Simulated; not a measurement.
# Ca_Ga in GaN (P6_3mc), charge −1, part 2 of 2

Aim: the structure, spin and electronic states of Ca_Ga in GaN (P6_3mc) with charge −1. The model is a cell of 72 host atoms with 1 Ga taken out and 1 Ca put in.

Plane-wave PAW DFT, r2SCAN; relaxation and single points of a defect supercell at fixed charge in a uniform background.

So far: Starting point; Relaxing the atoms, r2SCAN.

### 2. Relaxing the atoms, r2SCAN (continued)

Level of this step: plane-wave PAW DFT, r2SCAN; relaxation of all atoms of a defect supercell at fixed charge in a uniform background; PAW set soft_1.

Step by step:

```tsv
step	energy less that of the first step (eV)	largest force component (eV/Å)
1	0.0000	5.1172
2	-3.4346	1.5021
3	-4.1096	0.2084
4	-4.1177	0.0314
5	-4.1181	0.0084
```

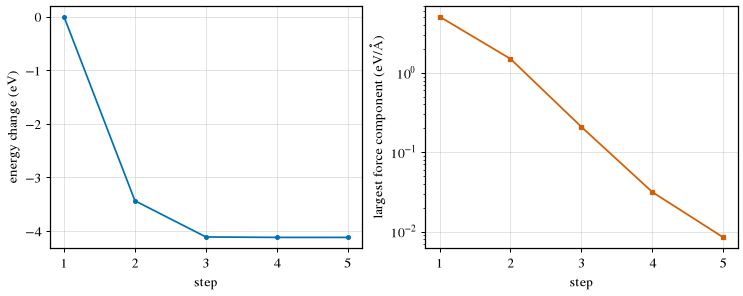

Energy and largest force along the relaxation.

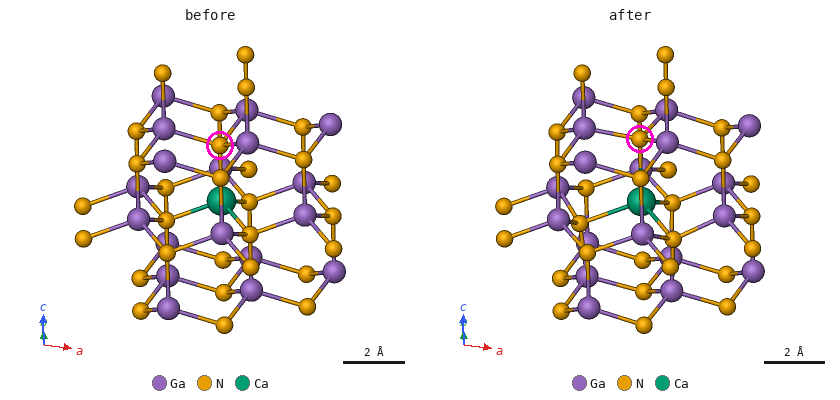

Before and after: the atoms that start within 5 Å of the centre. N40, which moves most, is ringed if it is among them.

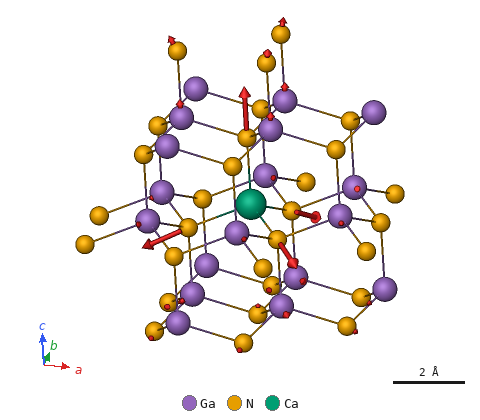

Displacements in the relaxation from the typed sites near the centre, exaggerated, the mean shift taken out; the longest in the cell stands for 0.26 Å.

The atoms that moved most (Å, from the sites as typed, ahead of the random displacement, the mean shift of all atoms taken out):

```tsv
atom	dx	dy	dz	length
N40	0.004	-0.002	0.261	0.261
N11	-0.207	-0.113	-0.098	0.255
N43	-0.005	0.235	-0.098	0.255
N35	0.200	-0.115	-0.097	0.250
N47	-0.004	0.025	0.051	0.057
N15	-0.023	-0.009	0.051	0.056
N39	0.017	-0.010	0.050	0.054
Ga37	0.006	-0.003	0.052	0.052
```

The largest force component ends at 0.0084 eV/Å, within the tolerance of 0.02 eV/Å. The energy fell by 4.12 eV, counted from the randomly displaced start.

Neighbours of Ca34 at the end:

```tsv
atom	distance (Å)
N35	2.188
N11	2.200
N43	2.200
N40	2.223
Ga26	3.195
Ga58	3.195
N36	3.198
Ga2	3.199
Ga66	3.199
Ga10	3.205
Ga42	3.205
Ga9	3.209
Ga41	3.209
Ga33	3.211
Ga37	3.228
Ga13	3.230
```

### 3. Single point

Defect states can disperse in a cell of this size, so the energy is taken again at a 2×2×2 shifted mesh, on the relaxed structure. This run also reports how far each state near the gap is spread.

The sampling is now a 2×2×2 shifted mesh.

Input file qm1.point/input.yaml:

```yaml
crystal:
  checkpoint: "../qm1.relax.run"
  host: checkpoint
total_charge: -1
basis:
  ecutwfc: 500
  xc_grid: 2
hamiltonian:
  xc: r2scan
  pseudopotentials: { kind: paw, paw: { folder: soft_1 } }
kpoints:
  mp_grid: { grid: [2, 2, 2], shift: [0.5, 0.5, 0.5] }
scf:
  occupations: { method: fermi_dirac, width: 0.01 }
  max_iter: 60
output:
  forces: true
  eigenvalues: true
  charged_corrections:
    epsilon: [5.83, 5.83, 6.02]
    static_epsilon: [10.1, 10.1, 11.19]
    defect_position: [0.444444, 0.555556, 0.499553]
  eigenstates: { localisation: true }
  populations: true
  band_densities: [{ bands: [v1, v1] }, { bands: [c1, c1] }]
  write_density: true
  write_potential: true
  volumetric_format: npy
checkpoint:
  read: "../qm1.relax.run"
  write: "../qm1.point.run"
  compress: false
  write_wavefunctions: false
  write_every: 100000
```

The run is started by

```bash
> dft run input.yaml --threads 4 --pin off --max-ram 15073MiB --backend cpu --events-out ev --progress --plain --runs-dir out
```

Numbers of over 12 decimals in the logs are rounded to 6 here.

What it wrote:

```text
[...]
crystal.checkpoint: the structure is that of <dir>, a `relax` run, at its step 5: its result, under r2scan at a charge of -1 e; 72 atoms read, 0 with a starting moment; crystal.structure_sha256 for this input is
[...]
Crystal: 72 atoms, lattice volume = 818.845 Å³
Basis set: ecut = 500 eV, 20899 PW (Γ), exchange–correlation on 144×144×160 points (8 copies of the dense FFT grid, shifted against one another)
Bands: 395, of which v1, the nominal top of the filled ones, is band 323 counted from 1 (322 counted from 0)
Symmetry: 1 space group operations
[...]
k-points: 4 of 8 (time reversal used)
[...]
Stability of the state it starts from, as read at its close in the unpolarized treatment: not read negative (Ritz values of 1 − χ₀K, real part plus size of imaginary part, from 1.1 to 1.4, by its mixing steps under no symmetry)
[...]
SCF iter   7: F=-148369.648755 eV  HF=-148369.648755 eV  |F-HF|=1.25e-8  |Δ(HF+E_count)|=   2.30e-9  Δρ=3.32e-6  dr2=6.78e-8  dr2_τ=8.88e-9  ethr=1.55e-11  ⟨swp⟩=8.2  Hψ=11091  notcnv=0
SCF 1 converged in 7 iterations: F = -148369.648755 eV  dr2 = 6.78e-8
[...]
SCF converged after 7 iterations
Free energy (F): -148369.648755 eV
[...]
Internal energy: -148369.648755 eV  (E = F + TS)
E sigma→0 (E₀):  -148369.648755 eV
Fermi energy:    11.243823 eV
[...]
--- Forces (eV/Å), atoms counted from 1 ---
  atom   1  Ga    -0.01417527     0.00493438     0.00247627
  atom   2  Ga     0.00955103     0.02133072     0.00340403
  [... 7 atoms left out ...]
  atom  10  Ga    -0.00958418    -0.00424430     0.01639044
  atom  11  N      0.05726290    -0.03536265     0.02948799
  [... 22 atoms left out ...]
  atom  34  Ca    -0.09920986     0.05826932    -0.07018558
  atom  35  N      0.08301004    -0.04735544    -0.02301889
  [... 4 atoms left out ...]
  atom  40  N     -0.01871257     0.00900958     0.07230990
  [... 1 atom left out ...]
  atom  42  Ga    -0.00449866     0.00635231     0.00950450
  atom  43  N      0.06120405    -0.03293789     0.02957107
  [... 14 atoms left out ...]
  atom  58  Ga    -0.00663940    -0.01738728    -0.00237842
  [... 7 atoms left out ...]
  atom  66  Ga    -0.01246466    -0.02405910     0.00369586
  [... 6 atoms left out ...]
  max |Σ_I F_I| component: 4.42e-3 eV/Å
[...]
F Makov-Payne    = n/a  (the rows are of the electrons' constant alone; dft place-levels tells what screens the charge)
[...]
--- Band table (eV) ---
[...]
[... further k-points left out ...]
--- Löwdin populations: 72 sites ---
  site symbol       q [e]
     0     Ga     12.1592
     1     Ga     12.1933
  [... 7 atoms left out ...]
     9     Ga     12.1921
    10      N      5.9972
  [... 22 atoms left out ...]
    33     Ca      8.1777
    34      N      5.9996
  [... 4 atoms left out ...]
    39      N      5.9902
  [... 1 atom left out ...]
    41     Ga     12.1921
    42      N      5.9972
  [... 14 atoms left out ...]
    57     Ga     12.1929
  [... 7 atoms left out ...]
    65     Ga     12.1932
  [... 6 atoms left out ...]
  spilling = 0.002173 (of n_electrons = 646.000000)
--- Band densities, each state counted as filled ---
  window                                       electrons  max residual (eV)  cut levels
  bands: [v1, v1]                               2.000000             3.4e-9           0
  bands: [c1, c1]                               2.000000             1.7e-4           0
```

Run time: 2.8 min. Hardware: 4 threads of Arm Neoverse V2, shared host; peak memory 7.2 GiB; 11 min of CPU time.

Under r2SCAN at a 2×2×2 shifted mesh the largest force component on this structure is 0.10 eV/Å.

States next to the filling edge at the first k-point, on the run's own zero (eigenstates.tsv). The participation number counts the atoms that a state is spread over, of 72; bands count from 0.

```tsv
spin	band	energy (eV)	occupation	participation	largest share on	share
both	317	8.978	2.00	33.7	N11	0.07
both	318	9.117	2.00	29.9	N40	0.09
both	319	9.160	2.00	42.0	N11	0.06
both	320	9.240	2.00	12.8	N40	0.19
both	321	9.514	2.00	11.1	N43	0.17
both	322	9.693	2.00	7.8	N35	0.27
both	323	13.406	0.00	68.0	N24	0.02
both	324	14.140	0.00	60.6	N64	0.03
both	325	14.229	0.00	58.7	N36	0.03
both	326	14.411	0.00	66.6	Ca34	0.03
both	327	14.484	0.00	62.9	Ga6	0.03
```

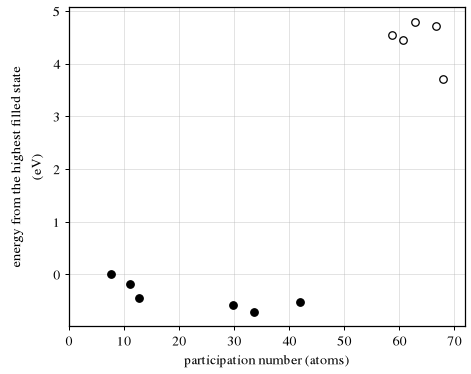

States next to the filling edge at the first k-point: energy against spread. Filled marks are occupied, open marks empty.

Under r2SCAN at the first k-point of a 2×2×2 shifted mesh, the highest filled state is spread over 8 of 72 atoms, and the lowest empty one, 3.71 eV above it, is spread over 68 of 72 atoms.

Löwdin populations of the atoms near the centre, and their excess over far atoms of the same element, which can also hold differences between inequivalent host sites (the log counts sites from 0):

```tsv
atom	distance from the centre (Å)	electrons	excess
Ca34	0.02	8.178	-
N43	2.20	5.997	0.168
N35	2.20	6.000	0.171
N11	2.20	5.997	0.168
N40	2.21	5.990	0.161
Ga42	3.20	12.192	0.035
Ga66	3.20	12.193	0.036
Ga10	3.20	12.192	0.035
```

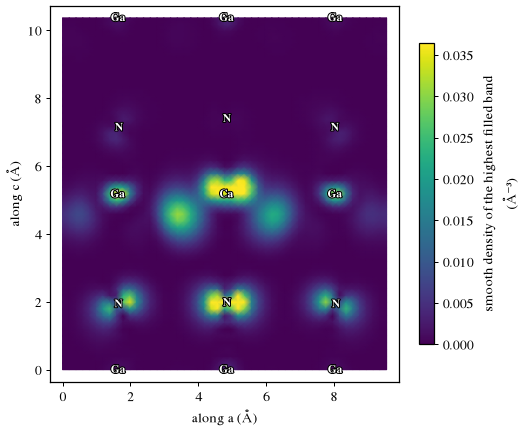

Smooth density of the highest filled band in the ac plane at fractional y = 0.556, through the centre, with atoms of Ga and N and Ca within 0.45 Å of it.

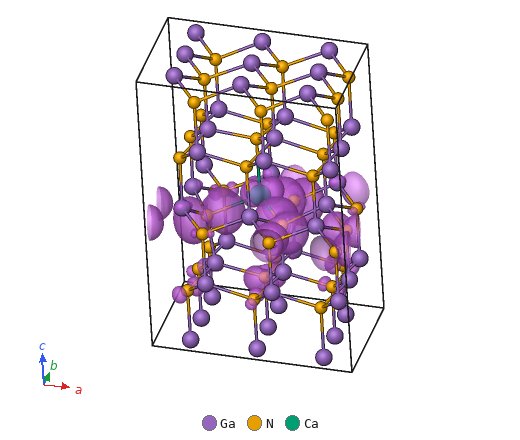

Surface of smooth density of the highest filled band = 0.015 Å⁻³, which holds about 70 % of the integral of its size.

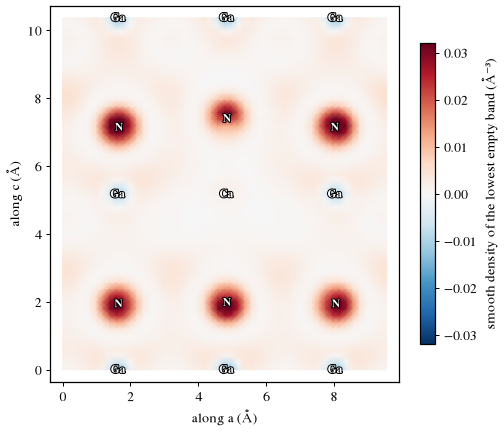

Smooth density of the lowest empty band in the ac plane at fractional y = 0.556, through the centre, with atoms of Ga and N and Ca within 0.45 Å of it.

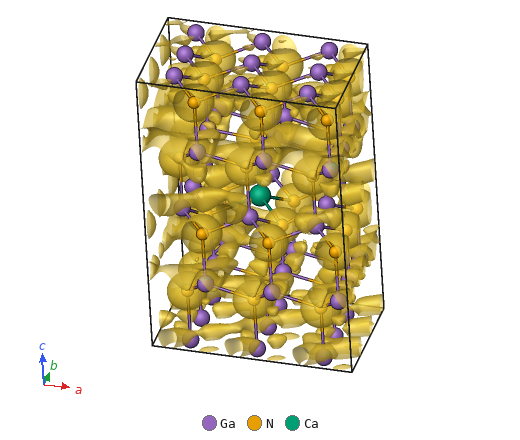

Surfaces of smooth density of the lowest empty band = ±0.0033 Å⁻³, which hold about 50 % of the integral of its size. The two colours are the two signs.

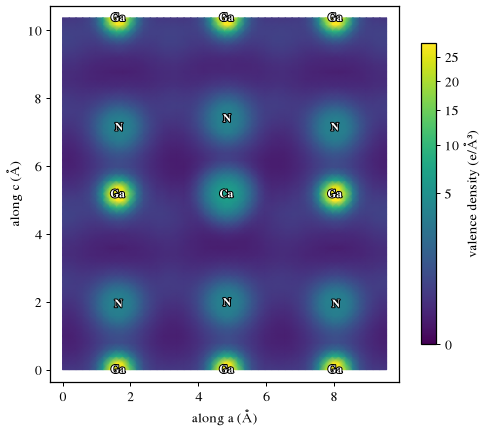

Valence density in the ac plane at fractional y = 0.556, through the centre, with atoms of Ga and N and Ca within 0.45 Å of it. It is the smooth field of the valence electrons, not physical close to the nuclei. The colour scale is stretched toward low values.

From the caveats of place-levels on the r2SCAN run of this state at a 2×2×2 shifted mesh, each cut to its opening words:

- charge −1: it parts from the run at its places by a charge that spreads by about 2 Å along one vector (1.4 Å or more is wide), by its potential at epsilon [5.83, 5.83, [...]
- charge −1: its alignment with the host at atomic sites is doubtful: the mean over the far sites moves by +0.0569 eV from their farther parts to their nearer, more than [...]
- charge −1: its displacements don't fall off away from the defect: farther atoms stand 0.011 Å off the host's places

### 4. Results

| Item | Value |
| --- | --- |
| charge | −1 |
| total moment | none, the run has no spin polarisation |
| energy gained in the first finished relaxation of this state as set up | 4.12 eV, from the randomly displaced start |
| largest displacement from the ideal sites | 0.26 Å |
| neighbours of Ca34 | N 2.19, N 2.20, N 2.20, N 2.22, Ga 3.19, Ga 3.19, N 3.20, Ga 3.20, Ga 3.20, Ga 3.21, Ga 3.21, Ga 3.21, Ga 3.21, Ga 3.21 Å |
| move of Ca34 off its site | 0.01 Å |
| highest filled state at the first k-point | spread over 8 of 72 atoms |
| lowest empty state at the first k-point | 3.71 eV above it, spread over 68 of 72 atoms |

At charge −1 the cell relaxes by 4.12 eV from its start (a figure that depends in part on that start) in its first finished relaxation; after the last one (r2SCAN) atoms stand up to 0.26 Å from the ideal sites; at the first k-point the highest filled state is spread over 8 of 72 atoms and the lowest empty one lies 3.71 eV above it. place-levels (r2SCAN) holds charge −1 at 0 μB, and puts (0/−1) at 0.32 eV above the valence top, with a gap of 2.35 eV. The energy fell by 4.118 eV from the randomly displaced start; against the sites as typed, N40 ends farthest off, by 0.26 Å, once the mean shift is taken out. Against a neutral run at the same places, place-levels reads the difference in charge as wide (1.99 Å where it is widest against the cell, wide from 1.43 Å); the carrier so read can be that of either run. Keep in mind: r2SCAN makes the gap too small and tends to spread out bound carriers.

[Logs are printed without paths, hosts, clocks, repeated set-up lines and the standing remarks that a program may print on its own settings, such as how far it seeks lower states.]

[Hosts, paths, dates, database ids (printed as entryN), source tags and the programs' standing remarks are cut or masked in the printed files.]

[A defect's name tells the site on which it was built; relaxed atoms can leave that site.]

[For some hosts the program warned that the k-mesh of the response run may be too coarse for force constants and the static dielectric constant; such warnings are not shown here.]
